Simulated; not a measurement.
Single-point calculation, with input and output: C$_{2}$H$_{6}$

C$_{2}$H$_{6}$, computed with RKS B97M-V/def2-TZVPP.

The geometry comes from this level: PBE0-D4/def2-TZVP.

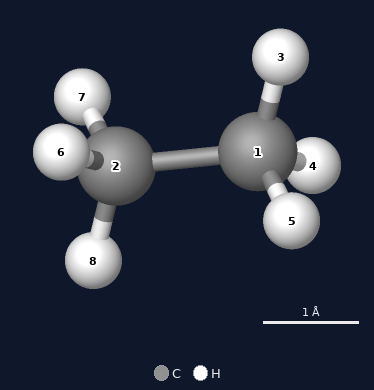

The input geometry (ball-and-stick view, seen at a tilt; atoms are numbered from 1 in the order of the input). Bond lengths as drawn: C–C 1.52 Å and C–H 1.09 Å.

Input file
```yaml
crystal:
  periodic: [false, false, false]
  atoms:
    - {symbol: C, position_ang: [1.722209, -0.471904, 0.019216]}
    - {symbol: C, position_ang: [1.093354, -0.820377, -1.318469]}
    - {symbol: H, position_ang: [1.224010, -0.991259, 0.841407]}
    - {symbol: H, position_ang: [1.659313, 0.599893, 0.222254]}
    - {symbol: H, position_ang: [2.778580, -0.749780, 0.047793]}
    - {symbol: H, position_ang: [1.156559, -1.892129, -1.521653]}
    - {symbol: H, position_ang: [0.036884, -0.542859, -1.346915]}
    - {symbol: H, position_ang: [1.591276, -0.300673, -2.140605]}
basis:
  gaussian: {orbitals: def2-TZVPP}
hamiltonian: {xc: {name: B97M-V}}
```

Run on 4 threads of Arm Neoverse V2, 23 GiB of memory available, shared host.

Command:
```bash
dft run in.yaml --threads 4 --pin off --events-out ev --progress --plain --max-ram 9574MiB
```

What the program printed
```
Functional definition: B97M-V
  name "B97M-V"
  cite "Mardirossian & Head-Gordon, J. Chem. Phys. 142, 074111 (2015) doi:10.1063/1.4907719"
  cite "Becke, J. Chem. Phys. 107, 8554 (1997) doi:10.1063/1.475007"
  cite "Vydrov & Van Voorhis, J. Chem. Phys. 133, 244103 (2010) doi:10.1063/1.3521275"
  # Of w^i u^j: cxij and so on, Table III.
  parameter cx00 = 1.000
  parameter cx01 = 1.308
  parameter cx02 = 1.901
  parameter cx10 = 0.416
  parameter cx11 = 3.070
  parameter css00 = 1.000
  parameter css02 = -1.855
  parameter css10 = -5.668
  parameter css32 = -20.497
  parameter css42 = -20.364
  parameter cos00 = 1.000
  parameter cos01 = 1.573
  parameter cos03 = -6.298
  parameter cos10 = 2.535
  parameter cos32 = -6.427
  parameter b = 6.0
  parameter c = 0.01
  gx(w, u) = cx00 + cx01*u + cx02*u^2 + (cx10 + cx11*u)*w
  gss(w, u) = css00 + css02*u^2 + css10*w + (css32*w^3 + css42*w^4)*u^2
  gos(w, u) = cos00 + cos01*u + cos03*u^3 + cos10*w + cos32*w^3*u^2
  exchange = spin_sum(e_x_unif_s*gx(b97_w, b97_u_x))
  correlation = spin_sum(e_c_pw_mod_same_spin*gss(b97_w, b97_u_same))
      + integral(e_c_pw_mod_opposite_spin*gos(b97_w_opposite, b97_u_opposite)) + vv10(b, c)
714 factors; their error is unknown
mean field evaluation 1: about -2165.1222 eV, gradient 5.7e1 eV
mean field evaluation 2: about -2157.7665 eV, gradient 7.5e1 eV
mean field evaluation 4: about -2173.0285 eV, gradient 9.4e-1 eV
mean field evaluation 8: about -2173.0086 eV, gradient 5.5e-1 eV
mean field evaluation 16: about -2173.0090 eV, gradient 5.3e-5 eV
mean field -2173.00895190 eV, -79.8566060639 hartree, gradient 5.3e-5 eV, S^2 0.000000; 0 other end points of the search recorded, 0 dependent functions left out
reference -2173.00900046 eV, -79.8566078486 hartree; 9, 9 occupied and 137, 137 virtual orbitals, 714 factors
Total energy: -2173.00900046 eV, -79.8566078486 hartree
```

Results in brief

- outcome: converged
- total energy: −2173.0090 eV
- SCF solution under orbital rotations: stable
- wall time: 1.8 s (CPU time 6.7 s)
- peak memory: 0.56 GiB
